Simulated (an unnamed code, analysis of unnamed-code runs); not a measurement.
## A defect in a sheet: V_Cl in monolayer HfNCl

Question: what does V_Cl cost in monolayer HfNCl, which spin state does it take, and where do its states lie against the vacuum level? Model: a cell of 54 host atoms with 1 Cl taken out, with vacuum above and below.

Method: plane-wave PAW DFT, PBEsol; supercells relaxed in a periodic cell with vacuum, the primitive cell and the final single points with the Coulomb interaction cut along the normal, in the unnamed code.

## 1. Set-up

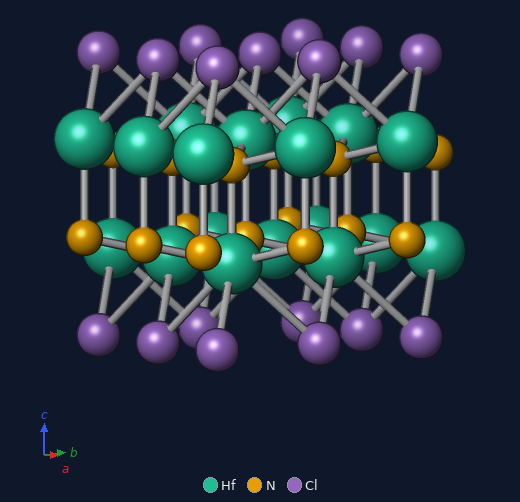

The cell as given, from the side, with the c axis up (hafnium teal, nitrogen orange, chlorine purple).

The cell holds 53 atoms: 18 Hf, 18 N and 17 Cl. Cell: a = 10.675 Å, b = 10.675 Å, c = 39.000 Å, α = 90.0°, β = 90.0°, γ = 120.0°. It derives from HfNCl (HfNCl monolayer (from R-3m)), repeated 3×3×1. Vacuum lies along c. Nearest the centre at fractional (0.667, 0.667, 0.421): Hf49 at 2.72 Å, Hf32 at 2.72 Å, Hf26 at 2.72 Å, N50 at 3.03 Å, N44 at 3.03 Å, N27 at 3.03 Å, Cl40 at 3.56 Å, Cl52 at 3.56 Å.

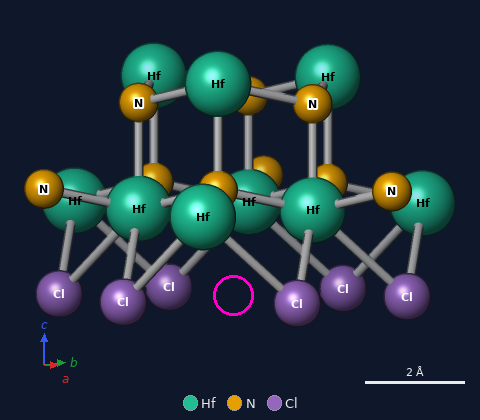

The atoms within 5 Å of the centre. A ring marks the centre wherever it is empty.

Coordinates:

```xyz
53
Lattice="10.6751 0.0000 0.0000 -5.3376 9.2449 0.0000 0.0000 0.0000 39.0000" Properties=species:S:1:pos:R:3
Hf    0.0000    2.0544   20.7960
Hf    1.7792    1.0272   18.2040
N     0.0000    2.0544   18.6465
N     1.7792    1.0272   20.3535
Cl    3.5584    0.0000   16.4143
Cl    3.5584    0.0000   22.5857
Hf   -1.7792    5.1361   20.7960
Hf    0.0000    4.1089   18.2040
N    -1.7792    5.1361   18.6465
N     0.0000    4.1089   20.3535
Cl    1.7792    3.0816   16.4143
Cl    1.7792    3.0816   22.5857
Hf   -3.5584    8.2177   20.7960
Hf   -1.7792    7.1905   18.2040
N    -3.5584    8.2177   18.6465
N    -1.7792    7.1905   20.3535
Cl    0.0000    6.1633   16.4143
Cl    0.0000    6.1633   22.5857
Hf    3.5584    2.0544   20.7960
Hf    5.3376    1.0272   18.2040
N     3.5584    2.0544   18.6465
N     5.3376    1.0272   20.3535
Cl    7.1167    0.0000   16.4143
Cl    7.1167    0.0000   22.5857
Hf    1.7792    5.1361   20.7960
Hf    3.5584    4.1089   18.2040
N     1.7792    5.1361   18.6465
N     3.5584    4.1089   20.3535
Cl    5.3376    3.0816   16.4143
Cl    5.3376    3.0816   22.5857
Hf    0.0000    8.2177   20.7960
Hf    1.7792    7.1905   18.2040
N     0.0000    8.2177   18.6465
N     1.7792    7.1905   20.3535
Cl    3.5584    6.1633   22.5857
Hf    7.1167    2.0544   20.7960
Hf    8.8959    1.0272   18.2040
N     7.1167    2.0544   18.6465
N     8.8959    1.0272   20.3535
Cl   10.6751    0.0000   16.4143
Cl   10.6751    0.0000   22.5857
Hf    5.3376    5.1361   20.7960
Hf    7.1167    4.1089   18.2040
N     5.3376    5.1361   18.6465
N     7.1167    4.1089   20.3535
Cl    8.8959    3.0816   16.4143
Cl    8.8959    3.0816   22.5857
Hf    3.5584    8.2177   20.7960
Hf    5.3376    7.1905   18.2040
N     3.5584    8.2177   18.6465
N     5.3376    7.1905   20.3535
Cl    7.1167    6.1633   16.4143
Cl    7.1167    6.1633   22.5857
```

The cell's shortest repeat is 10.7 Å.

## 2. The perfect sheet

One layer is cut from the bulk crystal and relaxed, atoms and in-plane cell, with the Coulomb interaction cut along the normal so that the layer doesn't feel its images.

The input, cell/input.yaml:

```yaml
crystal:
  lattice:
    - [3.564587, 0.0, 0.0]
    - [-1.782293, 3.087023, 0.0]
    - [0.0, 0.0, 30.205207]
  atoms:
    - { symbol: Hf, position: [0.3333333, 0.6666667, 0.5429699] }
    - { symbol: Hf, position: [0.6666667, 0.3333333, 0.4570301] }
    - { symbol: "N", position: [0.3333333, 0.6666667, 0.471727] }
    - { symbol: "N", position: [0.6666667, 0.3333333, 0.528273] }
    - { symbol: Cl, position: [1.0, 0.0, 0.3972825] }
    - { symbol: Cl, position: [1.0, 0.0, 0.6027175] }
  periodic: [true, true, false]
basis:
  ecutwfc: 420
  xc_grid: 2
hamiltonian:
  xc: pbesol
kpoints:
  mp_grid: { grid: [11, 11, 1] }
scf:
  occupations: { method: fermi_dirac, width: 0.02 }
  max_iter: 100
relax:
  f_tol: 0.005
  max_steps: 60
  cell: {}
output:
  forces: true
checkpoint:
  write: "../cell.run"
  compress: false
  write_wavefunctions: false
  write_every: 100000
```

Started as:

```
dft run input.yaml --threads 4 --pin off --max-ram 10362MiB --backend cpu --events-out ev --progress --plain --runs-dir out
```

Numbers of over 12 decimals in the logs are rounded to 6 here.

The program printed:

```text
[... repeated set-up lines and file paths are left out, and long positions are rounded to six places ...]
Warning: crystal.periodic: the lattice vector that does not repeat stood 0.000° off the slab's normal, 30.205 Å along it as the deck builds it. [...]
crystal.periodic: the lattice vector that does not repeat stood 0.000° off the slab's normal, 30.205 Å along it as the deck builds it. [...]
Engine: dft, aarch64-unknown-linux-gnu
Pseudopotentials: kind: paw
Pseudopotential: Hf, paw, valence charge 26, recommended cutoff 420 eV (normal), Hf.paw
Pseudopotential: N, paw, valence charge 5, recommended cutoff 420 eV (normal), N.paw
Pseudopotential: Cl, paw, valence charge 7, recommended cutoff 420 eV (normal), Cl.paw
Functional definition: PBEsol
  exchange = pbesol_x
  correlation = pbesol_c
Crystal: 6 atoms, lattice volume = 398.458 Å³
Basis set: ecut = 420 eV, 7663 PW (Γ), exchange–correlation on 48×48×486 points (8 copies of the dense FFT grid, shifted against one another)
Bands: 46, of which v1, the nominal top of the filled ones, is band 38 counted from 1 (37 counted from 0)
Symmetry: 12 space group operations
Space group: P-3m1 (ITA 164), of the structure as read, at distance tolerance 7.4e-5 Å
k-points: 16 of 121
Non-local potential: Hf, projectors of the file, l = 0: 3, l = 1: 2, l = 2: 2, l = 3: 3
Non-local potential: N, projectors of the file, l = 0: 2, l = 1: 2, l = 2: 1
Non-local potential: Cl, projectors of the file, l = 0: 2, l = 1: 2, l = 2: 2
PAW form: soft (Blöchl's): semilocal exchange-correlation on the pseudo side does not see the compensation charge
PAW frozen core: Hf, regenerated for the run's functional, and the local potential with it (the file was generated under x = pbe(κ = 0.804, μ = 0.219515), c = pbe(β = 0.066725))
PAW frozen core: N, regenerated for the run's functional, and the local potential with it (the file was generated under x = pbe(κ = 0.804, μ = 0.219515), c = pbe(β = 0.066725))
PAW frozen core: Cl, regenerated for the run's functional, and the local potential with it (the file was generated under x = pbe(κ = 0.804, μ = 0.219515), c = pbe(β = 0.066725))
PAW one-centre angular grid: Hf, 590 points (default); XC on 64 Gauss nodes
PAW one-centre angular grid: N, 110 points (default); XC on 64 Gauss nodes
PAW one-centre angular grid: Cl, 110 points (default); XC on 64 Gauss nodes
Initial density: superposition of atomic densities (neutral atoms: chi_scale 0, normalization atom), corrected by the library's trained network
Initial wavefunctions: pseudopotential atomic-orbital guess
Functional: x = pbesol(κ = 0.804, μ = 0.123457), c = pbesol(β = 0.046)
[...]
relax step   2: F+E_penalty+E_count = -34086.10774996 eV  Δ(F+E_penalty+E_count) = +2.842e-4 eV  max|allowed force component| = 1.725e-1 eV/Å  Δτ_max = 0.0414 Å  P = +0.355 N/m  Ω = 397.379 Å³  energy of the carried Pulay correction = +4.089e-4 eV  fix = [c, alpha, beta]  (6 SCF iters, dr2 threshold 6.00e-7 eV, rejected (line search))
[...]
relax step   5: F+E_penalty+E_count = -34086.11130973 eV  Δ(F+E_penalty+E_count) = +5.290e-4 eV  max|allowed force component| = 3.229e-3 eV/Å  Δτ_max = 0.0000 Å  P = -0.021 N/m  Ω = 397.070 Å³  fix = [c, alpha, beta]  reactions: c -0.000 N/m  stress off target by 2.07e-2 N/m on what of the cell is left free  SCF on the basis re-selected at this cell (its energy is not comparable with the rows above)  (6 SCF iters)
basis re-selected at this cell: Δ(F+E_penalty+E_count) = +5.290e-4 eV, ΔP = -0.009 N/m vs the last step (what re-selecting the basis moved, of the pressure what is left beyond the Pulay correction that the steps carried, after the strain that the cell walked [...]
SCF converged after 6 iterations
Free energy (F): -34086.111310 eV
Harris-Foulkes:  -34086.111310 eV  (|F-HF|=5.82e-11)
Internal energy: -34086.111310 eV  (E = F + TS)
E sigma→0 (E₀):  -34086.111310 eV
Fermi energy:    -5.478779 eV
--- Per-component energies (eV) ---
  E_band       = -1578.899528
  E_kinetic    = 1430.145707
  E_local      = -345715.343795  (includes V_loc(G=0)·N_el)
  E_nonlocal   = -2325.477628
  E_hartree    = 171575.734824
  E_xc         = -927.301422
  E_vxc        = -928.007444  (∫ρ·V_xc dr)
  E_paw        = -15142.595968  (= ΣΔE_a)
  E_vpaw       = 2808.313748  (= ΣTr[D̂ρ^β])
  E_aug_tail   = 0.000377  (compensation charges beyond the density's cutoff)
  E_ewald      = 157016.011351
  E_core_change = 2.715245  (= ΣΔE_core)
  E_smearing   = -0.000000  (= −TS)
  E_closure    = 0.000000  (closes the sum)
  Σ components = -34086.111310   (vs F -34086.111310, Δ=0.00e0)
--- Forces (eV/Å), atoms counted from 1 ---
  atom   1  Hf    -0.00000000     0.00000000     0.00246920
  atom   2  Hf     0.00000000     0.00000000    -0.00246920
  atom   3  N     -0.00000000    -0.00000000    -0.00322851
  atom   4  N      0.00000000     0.00000000     0.00322851
  atom   5  Cl     0.00000000     0.00000000    -0.00042023
  atom   6  Cl     0.00000000    -0.00000000     0.00042023
  max |Σ_I F_I| component: 9.71e-17 eV/Å
--- 2D stress c σ (N/m, compression-positive) ---
       -0.020723       0.000000      -0.000000
        0.000000      -0.020723       0.000000
       -0.000000       0.000000      -0.000000
  P = ½ c Tr σ = -0.0207 N/m
--- Relaxed structure (4 steps of the walk, 3 accepted, 1 SCFs on fresh bases) ---
  F+E_penalty+E_count = -34086.11130973 eV   max|allowed force component| = 3.229e-3 eV/Å   (the final SCF, on the basis selected at the relaxed cell)
  cell:  # Å, volume = 397.0700 Å³
    - [3.558373, -2.8817189300969604e-7, 0]
    - [-1.779186, 3.081642, 0]
    - [0, 0, 36.210413]
  atoms:
    - { symbol: Hf, position: [0.333333, 0.666667, 0.452869] }
    - { symbol: Hf, position: [0.666667, 0.333333, 0.381289] }
    - { symbol: N, position: [0.333333, 0.666667, 0.393509] }
    - { symbol: N, position: [0.666667, 0.333333, 0.440649] }
    - { symbol: Cl, position: [1.000000, 0, 0.331863] }
    - { symbol: Cl, position: [1.000000, 0, 0.502295] }
```

Wall time 45 s (4 threads of Arm Neoverse N1, shared host); peak memory 1 GiB.

The in-plane vectors went from 3.565 and 3.565 Å, as in the bulk, to 3.558 and 3.558 Å; the layer is 6.17 Å thick between its outer atoms.

## 3. Does the sheet stay flat and symmetric?

The defect-free supercell is relaxed from atoms displaced by 0.08 Å at random. A buckling or a charge-density wave of the sheet itself would otherwise be counted to the defect.

The input, pristine.relax/input.yaml:

```yaml
crystal:
  lattice:
    - [10.6751189583, -8.645e-07, 0.0]
    - [-5.3375587304, 9.2449246385, 0.0]
    - [0.0, 0.0, 18.0]
  atoms:
    - { symbol: Hf, position: [0.1111111111, 0.2222222222, 0.5719983934] }
    - { symbol: Hf, position: [0.2222222222, 0.1111111111, 0.4280016066] }
    - { symbol: "N", position: [0.1111111111, 0.2222222222, 0.4525840522] }
    - { symbol: "N", position: [0.2222222222, 0.1111111111, 0.5474159478] }
    - { symbol: Cl, position: [0.3333333333, 0.0, 0.3285719601] }
    - { symbol: Cl, position: [0.3333333333, 0.0, 0.6714280399] }
    - { symbol: Hf, position: [0.1111111111, 0.5555555556, 0.5719983934] }
    - { symbol: Hf, position: [0.2222222222, 0.4444444444, 0.4280016066] }
    - { symbol: "N", position: [0.1111111111, 0.5555555556, 0.4525840522] }
    - { symbol: "N", position: [0.2222222222, 0.4444444444, 0.5474159478] }
    - { symbol: Cl, position: [0.3333333333, 0.3333333333, 0.3285719601] }
    - { symbol: Cl, position: [0.3333333333, 0.3333333333, 0.6714280399] }
    - { symbol: Hf, position: [0.1111111111, 0.8888888889, 0.5719983934] }
    - { symbol: Hf, position: [0.2222222222, 0.7777777778, 0.4280016066] }
    - { symbol: "N", position: [0.1111111111, 0.8888888889, 0.4525840522] }
    - { symbol: "N", position: [0.2222222222, 0.7777777778, 0.5474159478] }
    - { symbol: Cl, position: [0.3333333333, 0.6666666667, 0.3285719601] }
    - { symbol: Cl, position: [0.3333333333, 0.6666666667, 0.6714280399] }
    - { symbol: Hf, position: [0.4444444444, 0.2222222222, 0.5719983934] }
    - { symbol: Hf, position: [0.5555555556, 0.1111111111, 0.4280016066] }
    - { symbol: "N", position: [0.4444444444, 0.2222222222, 0.4525840522] }
    - { symbol: "N", position: [0.5555555556, 0.1111111111, 0.5474159478] }
    - { symbol: Cl, position: [0.6666666667, 0.0, 0.3285719601] }
    - { symbol: Cl, position: [0.6666666667, 0.0, 0.6714280399] }
    - { symbol: Hf, position: [0.4444444444, 0.5555555556, 0.5719983934] }
    - { symbol: Hf, position: [0.5555555556, 0.4444444444, 0.4280016066] }
    - { symbol: "N", position: [0.4444444444, 0.5555555556, 0.4525840522] }
    - { symbol: "N", position: [0.5555555556, 0.4444444444, 0.5474159478] }
    - { symbol: Cl, position: [0.6666666667, 0.3333333333, 0.3285719601] }
    - { symbol: Cl, position: [0.6666666667, 0.3333333333, 0.6714280399] }
    - { symbol: Hf, position: [0.4444444444, 0.8888888889, 0.5719983934] }
    - { symbol: Hf, position: [0.5555555556, 0.7777777778, 0.4280016066] }
    - { symbol: "N", position: [0.4444444444, 0.8888888889, 0.4525840522] }
    - { symbol: "N", position: [0.5555555556, 0.7777777778, 0.5474159478] }
    - { symbol: Cl, position: [0.6666666667, 0.6666666667, 0.3285719601] }
    - { symbol: Cl, position: [0.6666666667, 0.6666666667, 0.6714280399] }
    - { symbol: Hf, position: [0.7777777778, 0.2222222222, 0.5719983934] }
    - { symbol: Hf, position: [0.8888888889, 0.1111111111, 0.4280016066] }
    - { symbol: "N", position: [0.7777777778, 0.2222222222, 0.4525840522] }
    - { symbol: "N", position: [0.8888888889, 0.1111111111, 0.5474159478] }
    - { symbol: Cl, position: [1.0, 0.0, 0.3285719601] }
    - { symbol: Cl, position: [1.0, 0.0, 0.6714280399] }
    - { symbol: Hf, position: [0.7777777778, 0.5555555556, 0.5719983934] }
    - { symbol: Hf, position: [0.8888888889, 0.4444444444, 0.4280016066] }
    - { symbol: "N", position: [0.7777777778, 0.5555555556, 0.4525840522] }
    - { symbol: "N", position: [0.8888888889, 0.4444444444, 0.5474159478] }
    - { symbol: Cl, position: [1.0, 0.3333333333, 0.3285719601] }
    - { symbol: Cl, position: [1.0, 0.3333333333, 0.6714280399] }
    - { symbol: Hf, position: [0.7777777778, 0.8888888889, 0.5719983934] }
    - { symbol: Hf, position: [0.8888888889, 0.7777777778, 0.4280016066] }
    - { symbol: "N", position: [0.7777777778, 0.8888888889, 0.4525840522] }
    - { symbol: "N", position: [0.8888888889, 0.7777777778, 0.5474159478] }
    - { symbol: Cl, position: [1.0, 0.6666666667, 0.3285719601] }
    - { symbol: Cl, position: [1.0, 0.6666666667, 0.6714280399] }
basis:
  ecutwfc: 420
  xc_grid: 2
hamiltonian:
  xc: pbesol
kpoints:
  mp_grid: { grid: [1, 1, 1] }
scf:
  occupations: { method: fermi_dirac, width: 0.01 }
  max_iter: 100
output:
  forces: true
relax:
  f_tol: 0.015
  max_steps: 100
  random_displacement: { amplitude: 0.08, seed: 7301 }
```

The program printed:

```text
[...]
Crystal: 54 atoms, lattice volume = 1776.432 Å³
Basis set: ecut = 420 eV, 34687 PW (Γ), exchange–correlation on 144×144×250 points (8 copies of the dense FFT grid, shifted against one another)
Bands: 411, of which v1, the nominal top of the filled ones, is band 342 counted from 1 (341 counted from 0)
Symmetry: 1 space group operations
k-points: 1
[...]
SCF iter   1: F=—  HF=-306772.660379 eV  |F-HF|=—  |Δ(HF+E_count)|=         —  Δρ=6.99e-3  dr2=1.99e0  ethr=1.77e-3  ⟨swp⟩=7.0  Hψ=1502  notcnv=0  defer=55
[...]
SCF iter   8: F=-306772.282014 eV  HF=-306772.282015 eV  |F-HF|=4.15e-7  |Δ(HF+E_count)|=   7.67e-6  Δρ=6.47e-6  dr2=1.12e-6  ethr=8.22e-10  ⟨swp⟩=4.0  Hψ=1351  notcnv=0
SCF 1 converged in 8 iterations: F = -306772.282014 eV  dr2 = 1.12e-6
[...]
- { symbol: Cl, position: [0.332351, 0.665922, 0.671509] }
    - { symbol: Hf, position: [0.443463, 0.221493, 0.572308] }
    - { symbol: Hf, position: [0.554562, 0.110383, 0.428557] }
    - { symbol: N, position: [0.443462, 0.221497, 0.452837] }
    - { symbol: N, position: [0.554572, 0.110378, 0.548028] }
    - { symbol: Cl, position: [0.665658, -0.000717, 0.329361] }
    - { symbol: Cl, position: [0.665678, -0.000740, 0.671511] }
[...]
- { symbol: Hf, position: [0.776800, 0.554827, 0.572310] }
    - { symbol: Hf, position: [0.887910, 0.443705, 0.428562] }
    - { symbol: N, position: [0.776802, 0.554825, 0.452839] }
    - { symbol: N, position: [0.887911, 0.443709, 0.548033] }
    - { symbol: Cl, position: [0.999011, 0.332599, 0.329362] }
    - { symbol: Cl, position: [0.999036, 0.332579, 0.671509] }
    - { symbol: Hf, position: [0.776781, 0.888157, 0.572306] }
    - { symbol: Hf, position: [0.887896, 0.777045, 0.428549] }
    - { symbol: N, position: [0.776777, 0.888148, 0.452835] }
    - { symbol: N, position: [0.887893, 0.777046, 0.548021] }
    - { symbol: Cl, position: [0.999028, 0.665912, 0.329361] }
    - { symbol: Cl, position: [0.998998, 0.665944, 0.671512] }
[key lines of the parts left out:]
SCF converged after 6 iterations
Free energy (F): -306775.140822 eV
Fermi energy:    3.372988 eV
```

Wall time 2 min (4 threads); peak memory 2.4 GiB; 7.6 min of CPU time.

At the zone centre alone the symmetric supercell lies within 3 meV an atom of the primitive cell's dense mesh.

It ends 0.004 eV below the symmetric cell, so the symmetric sheet is kept as the host.

## 4. Band edges against the vacuum level

With the interaction cut along the normal, the potential far from the sheet is the zero of energy, so band edges and defect states of different cells share one scale, as long as a cell has no dipole along the normal.

The input, host/input.yaml:

```yaml
crystal:
  lattice:
    - [3.5583729861, -2.882e-07, 0.0]
    - [-1.7791862435, 3.0816415462, 0.0]
    - [0.0, 0.0, 39.0]
  atoms:
    - { symbol: Hf, position: [0.3333333333, 0.6666666667, 0.5332300277] }
    - { symbol: Hf, position: [0.6666666667, 0.3333333333, 0.4667699723] }
    - { symbol: "N", position: [0.3333333333, 0.6666666667, 0.4781157164] }
    - { symbol: "N", position: [0.6666666667, 0.3333333333, 0.5218842836] }
    - { symbol: Cl, position: [1.0, 0.0, 0.4208793662] }
    - { symbol: Cl, position: [1.0, 0.0, 0.5791206338] }
  periodic: [true, true, false]
basis:
  ecutwfc: 420
  xc_grid: 2
hamiltonian:
  xc: pbesol
kpoints:
  mp_grid: { grid: [3, 3, 1] }
  band_path: { path: [VBM, CBM], npoints: 1 }
scf:
  occupations: { method: fixed }
  max_iter: 100
output:
  forces: true
  eigenvalues: true
  write_potential: true
  volumetric_format: npy
```

The program printed:

```text
[...]
Crystal: 6 atoms, lattice volume = 427.660 Å³
Basis set: ecut = 420 eV, 8237 PW (Γ), exchange–correlation on 48×48×540 points (8 copies of the dense FFT grid, shifted against one another)
Bands: 46, of which v1, the nominal top of the filled ones, is band 38 counted from 1 (37 counted from 0)
Symmetry: 12 space group operations
[...]
k-points: 3 of 9
[...]
SCF iter   1: F=—  HF=-34086.180291 eV  |F-HF|=—  |Δ(HF+E_count)|=         —  Δρ=4.86e-3  dr2=2.34e-1  ethr=1.77e-3  ⟨swp⟩=6.3  Hψ=698  notcnv=0  defer=18
[...]
SCF iter   8: F=-34086.126485 eV  HF=-34086.126485 eV  |F-HF|=1.05e-7  |Δ(HF+E_count)|=   6.18e-7  Δρ=2.57e-6  dr2=1.95e-8  ethr=1.32e-10  ⟨swp⟩=31.7  Hψ=1893  notcnv=0
SCF 1 converged in 8 iterations: F = -34086.126485 eV  dr2 = 1.95e-8
[...]
NSCF: frozen V_eff on 7 k-points
[...]
WARN: The input density's exchange-correlation potential varies sharply where the density is thin. Do not read a vacuum level from v_tot or v_xc, or from such a field of the output density. [...]
SCF converged after 8 iterations
Free energy (F): -34086.126485 eV
[...]
Internal energy: -34086.126485 eV  (E = F + TS)
E sigma→0 (E₀):  -34086.126485 eV
Fermi energy:    -6.671087 eV
[...]
--- Forces (eV/Å), atoms counted from 1 ---
  atom   1  Hf     0.00000000    -0.00000000    -0.02264327
  atom   2  Hf    -0.00000000     0.00000000     0.02264327
  atom   3  N      0.00000000    -0.00000000    -0.06779615
  atom   4  N      0.00000000    -0.00000000     0.06779615
  atom   5  Cl    -0.00000000    -0.00000000     0.03645217
  atom   6  Cl     0.00000000     0.00000000    -0.03645217
  max |Σ_I F_I| component: 8.79e-17 eV/Å
--- Band table (eV) ---
[...]
[... further k-points left out ...]
  ° read free of the cell's end (the report's vacuum.weakly_bound_levels)
```

It took 12 s on 4 threads; peak memory 0.8 GiB; 43 s of CPU time.

The column dr2 measures how far the density is from self-consistency, as an energy; F and HF (Harris–Foulkes) agree once it is small.

The band edges were searched for over the zone, on the density of this mesh. The valence top lies 6.67 eV and the conduction bottom 4.33 eV below the vacuum level: a gap of 2.34 eV.

[end of part 1 of 3]

[Logs are printed without paths, hosts, clocks, repeated set-up lines and the standing remarks that a program may print on its own settings, such as how far it seeks lower states.]

[Hosts, paths, dates, database ids (printed as entryN), source tags and the programs' standing remarks are cut or masked in the printed files.]

[Maps of the electrostatic potential energy from the unnamed code leave out the sawtooth potential of an applied field or a dipole correction, so their vacuum need not be flat.]
